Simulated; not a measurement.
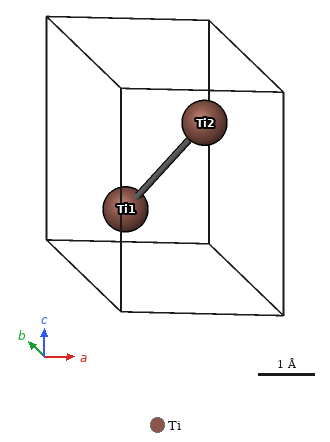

Figure 1. The structure (ball-and-stick view of the cell of the calculation, seen at an oblique angle; atoms are numbered from 1 in the order of the input).

# Ti: single-point calculation

System: Ti (2 atoms in the cell).
Method: DFT, PBE, plane waves, PAW, no spin polarisation.

The structure derives from an entry of the Crystallography Open Database. Figures and captions count atoms from 1; the log counts them from 0 in places.

## The input
```yaml
crystal:
  lattice:
    - [2.9132024128, 0.0, 0.0]
    - [-1.4566012064, 2.5229072959, 0.0]
    - [0.0, 0.0, 4.6115698679]
  atoms:
    - { symbol: Ti, position: [0.3333333333, 0.6666666667, 0.25] }
    - { symbol: Ti, position: [0.6666666667, 0.3333333333, 0.75] }
basis:
  ecutwfc: 420
kpoints:
  mp_grid: { grid: [6, 6, 3] }
hamiltonian:
  xc: pbe
scf:
  occupations: { method: gaussian, width: 0.1 }
output:
  forces: true
  eigenvalues: true
  stress: true
```

Machine: 1 thread of Arm Neoverse V2, 24 GiB of memory available, shared host.

Launch command:
```bash
dft run input.yaml --threads 1 --pin off --max-ram 2560MiB --backend cpu --events-out ev --progress --plain --runs-dir out
```

## Log
```
Engine: dft, aarch64-unknown-linux-gnu
Pseudopotentials: kind: paw
Pseudopotential: Ti, paw, valence charge 12, recommended cutoff 420 eV (normal), Ti.paw
Functional definition: PBE
  parameter kappa = 0.804
  parameter beta = 0.06672455060314922
  exchange = pbe_x(kappa = kappa, mu = beta*pi^2/3)
  correlation = pbe_c(beta = beta)
Crystal: 2 atoms, lattice volume = 33.894 Å³
Basis set: ecut = 420 eV, 639 PW (Γ), exchange–correlation on 40×40×64 points (8 copies of the dense FFT grid, shifted against one another)
Bands: 16, of which v1, the nominal top of the filled ones, is band 12 counted from 1 (11 counted from 0)
Symmetry: 24 space group operations
Space group: P63/mmc (ITA 194), of the structure as read, at distance tolerance 3.2e-5 Å
k-points: 14 of 108
Non-local potential: Ti, projectors of the file, l = 0: 3, l = 1: 2, l = 2: 3, l = 3: 1
PAW form: soft (Blöchl's): semilocal exchange-correlation on the pseudo side does not see the compensation charge
PAW one-centre angular grid: Ti, 590 points (default); XC on 64 Gauss nodes
Initial density: superposition of atomic densities (neutral atoms: chi_scale 0, normalization atom), corrected by the library's trained network
Initial wavefunctions: pseudopotential atomic-orbital guess
Functional: x = pbe(κ = 0.804, μ = 0.2195149727645171), c = pbe(β = 0.06672455060314922)
SCF iter   1: F=—  HF=-4999.301328 eV  |F-HF|=—  |Δ(HF+E_count)|=         —  Δρ=5.47e-3  dr2=5.70e-3  ethr=1.77e-3  ⟨swp⟩=3.7  Hψ=917  notcnv=0
preconditioner: auto → none  [metal: Δε(μ)=0.050 eV  Ē_g=2.896 eV  σ=0.100 eV  W_gap=0.27  n_scr=8 (ndim 8)  ℏωp=18.0 eV  f_vac=0.000  D(μ)=3.90/eV (n_scr^D=54)  sad-step TF]
SCF iter   2: F=—  HF=-4999.299879 eV  |F-HF|=—  |Δ(HF+E_count)|=   1.45e-3  Δρ=2.65e-3  dr2=1.56e-3  ethr=2.37e-5  ⟨swp⟩=1.0  Hψ=336  notcnv=0
SCF iter   3: F=—  HF=-4999.299836 eV  |F-HF|=—  |Δ(HF+E_count)|=   4.32e-5  Δρ=3.54e-4  dr2=2.05e-5  ethr=6.51e-6  ⟨swp⟩=2.4  Hψ=321  notcnv=0
SCF iter   4: F=—  HF=-4999.299833 eV  |F-HF|=—  |Δ(HF+E_count)|=   3.30e-6  Δρ=1.03e-4  dr2=3.09e-6  ethr=8.55e-8  ⟨swp⟩=2.1  Hψ=372  notcnv=0
iter 5 did not close the SCF: its close was put off for the readings that it lacked (scf_convergence_deferred on its scf_iter line)
SCF iter   5: F=-4999.299832 eV  HF=-4999.299832 eV  |F-HF|=6.75e-9  |Δ(HF+E_count)|=   7.31e-7  Δρ=1.56e-5  dr2=5.98e-8  ethr=1.29e-8  ⟨swp⟩=2.2  Hψ=348  notcnv=0
SCF iter   6: F=-4999.299832 eV  HF=-4999.299832 eV  |F-HF|=1.12e-10  |Δ(HF+E_count)|=   8.86e-9  Δρ=1.11e-6  dr2=1.51e-10  ethr=2.49e-10  ⟨swp⟩=2.0  Hψ=701  notcnv=0
SCF 1 converged in 6 iterations: F = -4999.299832 eV  dr2 = 1.51e-10
  greatest PAW one-centre occupation: 0.999 electrons in one spin orbital (limit 2), on the Ti atom at site 1 (counted from 0), in its partial waves of l = 0
SCF converged after 6 iterations
Free energy (F): -4999.299832 eV
Harris-Foulkes:  -4999.299832 eV  (|F-HF|=1.12e-10)
Internal energy: -4999.279859 eV  (E = F + TS)
E sigma→0 (E₀):  -4999.289846 eV
Entropy (-TS):   -0.019973 eV (-9.986 meV/atom)
Fermi energy:    13.804059 eV
--- Per-component energies (eV) ---
  E_band       = -305.221313
  E_kinetic    = 545.970600
  E_local      = -1598.097033  (includes V_loc(G=0)·N_el)
  E_nonlocal   = 16.050099
  E_hartree    = 658.598593
  E_xc         = -195.371359
  E_vxc        = -244.465588  (∫ρ·V_xc dr)
  E_paw        = -2095.245308  (= ΣΔE_a)
  E_vpaw       = -341.876729  (= ΣTr[D̂ρ^β])
  E_aug_tail   = 0.000228  (compensation charges beyond the density's cutoff)
  E_ewald      = -2331.185680
  E_smearing   = -0.019973  (= −TS)
  E_closure    = 0.000000  (closes the sum)
  Σ components = -4999.299832   (vs F -4999.299832, Δ=0.00e0)
--- Forces (eV/Å), atoms counted from 1 ---
  atom   1  Ti    -0.00000000     0.00000000    -0.00000000
  atom   2  Ti    -0.00000000    -0.00000000     0.00000000
  max |Σ_I F_I| component: 2.22e-16 eV/Å
--- Stress (GPa, compression-positive) ---
        3.592694       0.000000      -0.000000
       -0.000000       3.592694       0.000000
       -0.000000       0.000000       3.852608
  P = ⅓ Tr σ = 3.6793 GPa (36.793 kbar)
--- Band table (eV; the first three rows and the last of 14) ---
  k-point 0: bands = ["-43.0162", "-42.8633", "-19.6539", "-18.9550", "-18.9550", "-18.8834", "-18.8457", "-18.8457", "7.5337", "11.0225", "14.5539", "14.5539", "14.6059", "14.6762", "15.0728", "15.0728"]
  k-point 1: bands = ["-42.9783", "-42.9019", "-19.4674", "-19.0826", "-18.9278", "-18.9278", "-18.8732", "-18.8732", "8.4473", "10.3775", "13.7835", "14.2080", "14.3756", "14.3756", "14.6800", "14.6800"]
  k-point 2: bands = ["-42.9874", "-42.8526", "-19.5901", "-19.0820", "-18.9962", "-18.9754", "-18.9117", "-18.8630", "8.3030", "11.5793", "13.5044", "13.7390", "14.7021", "15.0558", "15.0981", "15.1048"]
  k-point 13: bands = ["-42.8502", "-42.8502", "-19.4202", "-19.4202", "-19.3109", "-19.1857", "-19.0162", "-19.0162", "12.3093", "12.5232", "12.5656", "12.5656", "13.6789", "13.6789", "15.2763", "16.0381"]
```

## Results in brief

```tsv
quantity	value
outcome	converged
space group (tolerance 0.01 Å)	P6₃/mmc (194)
electrons treated	24
free energy	−4999.2998 eV
Fermi energy	13.804 eV
gap on the k-point mesh	none (metallic)
pressure	3.68 GPa
largest force (length of the vector)	under 0.001 eV/Å
wall time	0.53 s
peak memory	0.25 GiB
```

## Notes

Settings chosen away from the usual ones: kpoints.mp_grid.grid set to [6, 6, 3] (from [18, 18, 10]). These settings are looser than, or depart from, a standard set-up, so the numbers are not reference values for this system.
